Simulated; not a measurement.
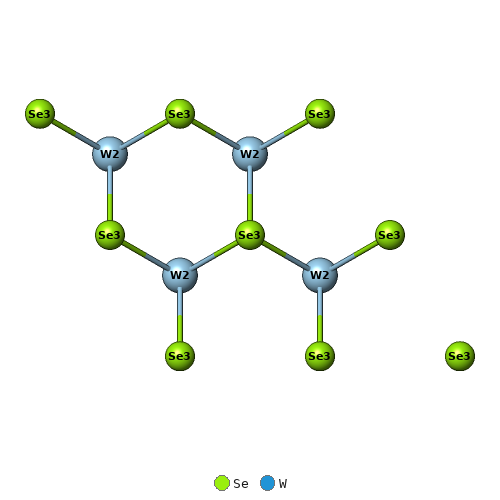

The system is N on a two-dimensional sheet of WSe₂ (1H type) (3 atoms of substrate and one adsorbate in a 1 × 1 cell); the picture shows it without the atoms that are moved over the map. N is moved over the surface cell; relaxed at each place: the height of the adsorbate's atoms; substrate rigid; the origin of the map has the adsorbate above Se3. Places are given modulo a cell vector. The map is drawn in real space over the plane of the surface. Grid: 6 × 6 points; 9 points were computed and 24 follow by symmetry. At 3 points there is no value. Energies are in eV, from the lowest grid point. Energies and slopes of some neighbouring points disagree (a jump in structure or state, or too coarse a mesh). The magnetic moment jumps between some neighbouring points. With one adsorbate in each 1 × 1 cell, its nearest image is 3.3 Å away, so neighbouring adsorbates interact. Theory: DFT PBE+D3(BJ), scalar-relativistic, plane waves, PAW. Settings: cutoff 420 eV, k-mesh 9×9×1, gaussian smearing 0.05 eV, spin-polarised.

Range: position of N4 along the first surface vector from 0.000 to 0.833; position of N4 along the second surface vector from 0.000 to 0.833.

What will the energy surface look like?

The lowest grid point is at the top site over a surface Se atom, (0/6, 0/6) of the cell vectors. The highest grid point, a threefold hollow, (4/6, 2/6) of the cell vectors, lies 0.922 eV above the lowest. At the lowest point the adsorbate has 1 Se at 1.74 Å as nearest neighbours, at the highest 3 Se at 2.28 Å. Its relaxed height above the top atom is 1.74 Å at the lowest and 1.26 Å at the highest point.

```csv
"second ↓, first →",0/6,1/6,2/6,3/6,4/6,5/6
5/6,0.090,0.201,0.238,0.238,0.201,0.090
4/6,0.293,0.238,0.192,0.238,0.293,0.289
3/6,–,0.238,0.238,–,0.587,0.587
2/6,0.293,0.201,0.293,0.587,0.922,0.587
1/6,0.090,0.090,0.289,0.587,0.587,0.289
0/6,0.000,0.090,0.293,–,0.293,0.090
```

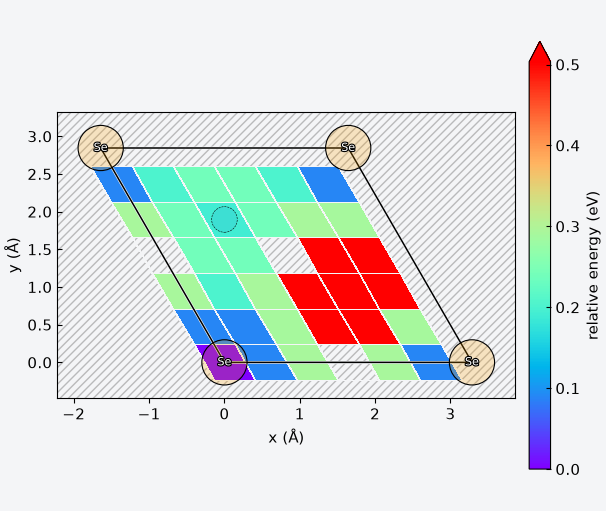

In the figure: one coloured cell a grid point, labelled circles for the atoms of the top layer and small ones for the second layer, the outline of one cell of the plane, one colour for all values above the top of the scale, hatched blanks where no value was computed.

Time for the 9 points that were run: 15 min on 1 thread of Intel(R) Xeon(R) 6975P-C (Granite Rapids), on a shared host.

PAW datasets: the set soft_1.
